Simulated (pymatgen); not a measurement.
# MgV₂O₅: X-ray and neutron lines compared

MgV₂O₅ in the orthorhombic space group Cmcm; a = 3.725 Å, b = 10.195 Å and c = 11.210 Å (computed by DFT). Both patterns were computed from this one structure by kinematic theory, for Cu Kα radiation (1.5418 Å) and neutrons of 1.622 Å (nuclear scattering alone). The axis Q = 4π sin θ/λ doesn’t depend on the wavelength, so lines of the same planes stand at the same place.

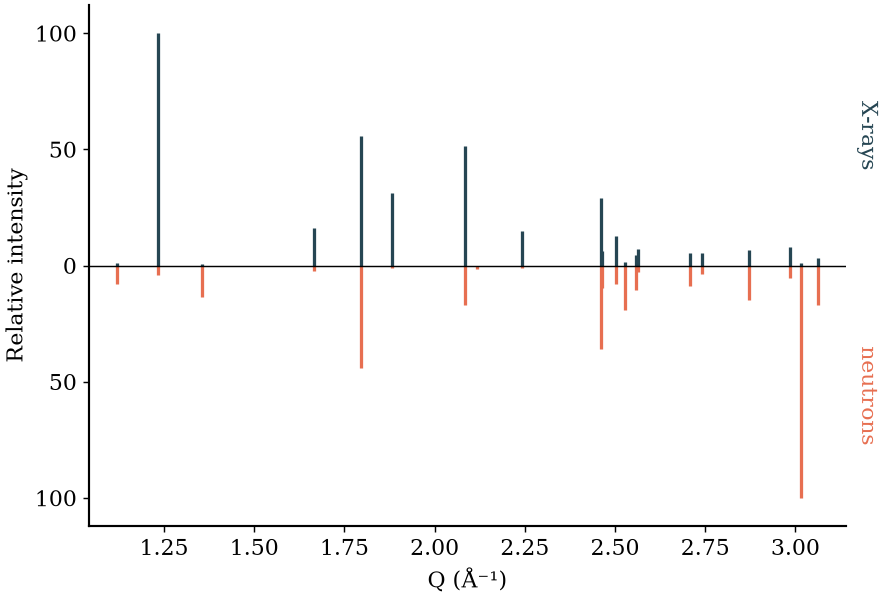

In the range that both cover, (020) (d = 5.098 Å) is the strongest line with X-rays and (133) (d = 2.084 Å) with neutrons. (133) goes from 1 % with X-rays to 100 % with neutrons. (020) goes from 100 % with X-rays to 4 % with neutrons. X-rays scatter from electrons, so V with 23 of them outweighs O with 8, and the atoms' scattering falls off towards high Q. Neutrons scatter from nuclei, without such a fall-off, and with scattering lengths that have nothing to do with the number of electrons: −0.4 fm for V, 5.4 fm for Mg and 5.8 fm for O. The negative sign of V means a phase opposite to that of the other nuclei. The X-ray pattern was computed with B factors of 0.9 to 1.1 Å², the neutron pattern with the atoms at rest. Both patterns are scaled to their strongest line in the range shown, and some weak lines are left out. Whether MgV₂O₅ takes this structure at room conditions isn't tested here.

Run times and hardware (pymatgen, MgV2O5), all on 1 thread of Arm Neoverse V1, shared host:

| run | wall time |
| --- | --- |
| X-ray powder pattern | 1.7 s |
| neutron powder pattern | 1.5 s |
